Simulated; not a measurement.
# Effective band structure of Li2ZrN2 with O on a N site, part 3 of 3

Wanted: the spectral function A(k,E) of Li2ZrN2 with O on a N site along the parent's path.

DFT, PBEsol, plane-wave PAW, default files, scalar-relativistic.

So far. Step 2 (The host crystal): The largest force, 0.16 eV/Å, shows that the atoms would still move at this level, mesh and basis. At -2.8 GPa the cell is away from the equilibrium volume of this level: left free, it would shrink.

## Step 4: Unfolding onto the small cell (continued)

The intensity has structure finer than the step of the table below, so its rows give means over 2.5 eV, whole bins alone (the curve runs from -30.0 to 1.43 eV). Peaks (eV: height): Zr L-beta2 -14.28: 25.9, -4.67: 100.0; N K -4.38: 100.0; N K, E along x -4.38: 102; N K, E along y -4.38: 102; N K, E along z -4.28: 97.4.

Shapes are the site's partial DOS without matrix elements, which overweights lines from ligand s bands. Intensity against emission energy less the core level's binding energy, zero at the Fermi level; means over each step; 7 of 9 lines; values in % of the unpolarised maximum:

```
emission energy less the core level's binding energy (eV)  Zr L-beta2     N K  N K, E along x  N K, E along y  N K, E along z     O K  O K, E along x
                                                    -27.5        1.48    1.46            1.56            1.56            1.26   0.365           0.376
                                                    -25.0       0.654  0.0257          0.0276          0.0276          0.0218  0.0150          0.0153
                                                    -22.5       0.858  0.0190          0.0193          0.0193          0.0185  0.0156          0.0156
                                                    -20.0        2.41  0.0258          0.0254          0.0255          0.0265  0.0211          0.0209
                                                    -17.5        3.12  0.0321          0.0321          0.0321          0.0322  0.0308          0.0307
                                                    -15.0        16.9   0.102          0.0988          0.0989           0.108  0.0756          0.0751
                                                    -12.5        9.64  0.0922          0.0936          0.0936          0.0895   0.101           0.101
                                                    -10.0        5.64   0.182           0.182           0.182           0.182   0.286           0.286
                                                     -7.5        24.1    3.31            3.36            3.35            3.21    23.4            23.2
                                                     -5.0        84.7    65.1            64.9            64.9            65.6    35.8            36.0
                                                     -2.5        37.5    48.0            48.4            48.4            47.2    5.59            5.42
                                                      0.0        13.6    1.25           0.827           0.828            1.98   0.346           0.233
```

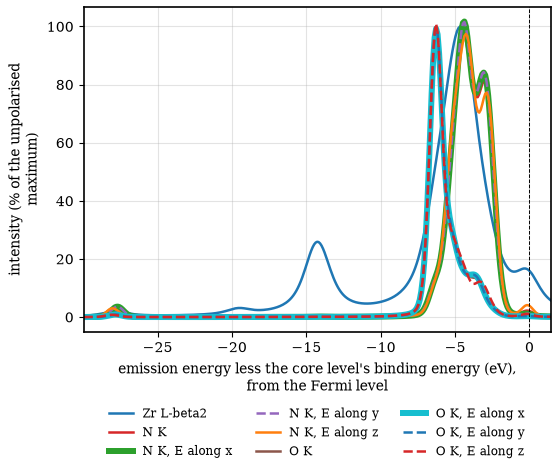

Intensity against emission energy less the core level's binding energy.

Sums over each group's atoms; left-over states aren't shared out by site. Site centres, by row:

```
group  element  shell  occupied states  centre of occupied part (eV)  centre up to the window's top (eV)
   Zr       Zr     5s            1.854                        -10.53                              -8.263
   Zr       Zr     4p            23.05                        -27.77                              -27.77
   Zr       Zr     4d            10.77                        -6.132                             -0.8614
    N        N     2s            11.02                        -14.01                               -12.7
    N        N     2p            30.84                        -4.303                              -3.503
    O        O     2s            1.757                        -19.31                              -17.34
    O        O     2p            5.119                        -5.811                              -5.265
   Li       Li     2s            2.693                        -9.598                              -4.033
```

Table of broadened DOS, unweighted empty DOS by E, zero at the Fermi level; read off at these points:

```
E (eV)  broadened DOS, unweighted empty DOS (states/eV/cell)
 -0.93                                                2.2e-5
 -0.62                                               0.00466
 -0.23                                                 0.416
 -0.03                                                  1.56
  0.07                                                  2.52
  0.47                                                  5.81
  0.78                                                  5.35
  1.18                                                  6.68
  1.27                                                  6.74
  1.48                                                  6.14
  1.88                                                  5.57
  2.17                                                  7.76
  2.38                                                  8.73
  2.58                                                  7.85
  2.88                                                  7.30
  3.27                                                  11.6
  3.58                                                  9.25
```

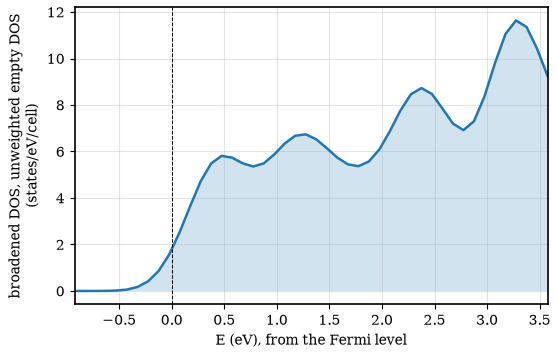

Broadened DOS, unweighted empty DOS, plotted against E.

Recipe: projected DOS times atomic cross section and asymmetry factor (linear light, 0° from the polarisation), occupied states only, Fermi edge at 77 K, a Lorentzian width of 0.05 eV growing by 0 eV per eV of binding energy, and a resolution of 0.2 eV. Curves are cut 10 eV under the photon energy, above any shell that the free atom's threshold puts out of reach, or at the lower edge of the window: 11.2 eV at 21.2 eV, 30 eV at 40.8 eV, 30 eV at 1486.7 eV, 30 eV at 5414.7 eV and 30 eV at 9251.7 eV. A star in tables and legends marks shells that hold the states left over by the projection (1.0 % of the filled ones), a stand-in for orbitals that the files don't project on. Matrix elements of the solid and inelastic losses aren't modelled, nor non-dipole terms, which matter above 3 keV.

Share of each shell in the spectrum's area (%), by photon energy:

```
shell  21.2 eV  40.8 eV  1486.7 eV  5414.7 eV  9251.7 eV
 N 2s      0.0      7.6       10.3        6.9        6.7
 N 2p     65.5     43.6        0.7        0.1        0.1
 O 2s      0.0      0.9        2.7        2.0        2.0
 O 2p      8.3      8.4        0.3        0.0        0.0
Zr 5s      0.0      0.1        0.7        1.5        2.4
Zr 4p      0.0     30.5       78.1       87.3       87.5
Zr 4d     25.2      8.5        7.2        2.0        1.1
```

The largest force component on a free atom is 0.011 eV/Å, so the atoms are at rest for these settings too. The starting moments died away, so the state found is non-magnetic, though the electron count is odd, and a semilocal functional can miss a localised moment. At the Fermi level the DOS is 3.27 states/eV a cell, and on the broadened curves Zr 4d holds 67 % of the total there.

## Step 5: Summary of results

```
least gap of the main run, on its meshes and path                                                       : under 0.05 eV or none
weight of the stored levels near the edges (6 eV each way at most) held by levels of under half a state : 43 %, in 22.7 levels a point
strongest listed peak within 13 eV of the zero, at 1486.7 eV                                            : 4.4 eV binding, mostly Zr 4d
strongest listed peak within 13 eV of the zero, at 21.2 eV                                              : 4.4 eV binding, mostly N 2p
Zr 4d centre of the filled part                                                                         : -6.13 eV (2.7 states an atom)
```

What this shows: In Li2ZrN2 with O on a N site, 28 % of the unfolded weight of the stored levels near the edges (6 eV each way at most) lies in levels of weight 0.8 or more, which follow one band of the small cell, and 43 % in levels under 0.5 (counting the strongest levels, 40 or so a point); close or degenerate levels can share a band's weight without a visible splitting, and the cell has no clear gap on its mesh. At 21.2 eV the valence spectrum has its highest listed peaks within 10.8 eV at 2.9 eV (N 2p), 3.5 eV (N 2p), 4.4 eV (N 2p), 5.3 eV (N 2p) and 6.3 eV (O 2p). At 1486.7 eV the valence spectrum has its highest listed peaks within 13 eV at 0.1 eV (Zr 4d), 3.5 eV (Zr 4d), 4.4 eV (Zr 4d), 5.3 eV (Zr 4d) and 6.3 eV (Zr 4d), and the deeper Zr 4p line at 27.7 eV is higher still (without the spin–orbit splitting that a measurement shows). The shell named is the one with most of the intensity, cross sections included, not always the one with most states there. The structure comes from a computed Materials Project entry, not from a measurement. Point labels of the unfolded spectra are those of the small cell's ideal zone; band tables of other cells use their own zones, and a strained cell shifts the points a little. One cell of 20 atoms and one direction of each star were sampled; over many such cells the split levels would merge into broadened bands.

Wall times of the underlying runs (cutoff 420 eV), all on 4 threads of Intel Xeon at 2.60GHz (Ice Lake), shared host:

| run | level | formula | atoms | k-mesh | wall time |
| --- | --- | --- | --- | --- | --- |
| SCF | PBEsol | Li2ZrN2 | 5 | 12×12×4 | 2.2 s |
| relaxation of atoms | PBEsol, spin-polarised | Li8Zr4N7O | 20 | 4×4×4 | 80 s |
| SCF, states at listed k-points and DOS | PBEsol, spin-polarised | Li8Zr4N7O | 20 | 4×4×4 | 48 s |

[Logs are printed without paths, hosts, clocks, repeated set-up lines and the standing remarks that a program may print on its own settings, such as how far it seeks lower states.]

[Hosts, paths, dates, database ids (printed as entryN), source tags and the programs' standing remarks are cut or masked in the printed files.]

[Maps of the electrostatic potential energy from the program leave out the sawtooth potential of an applied field or a dipole correction, so their vacuum need not be flat; work functions include it.]
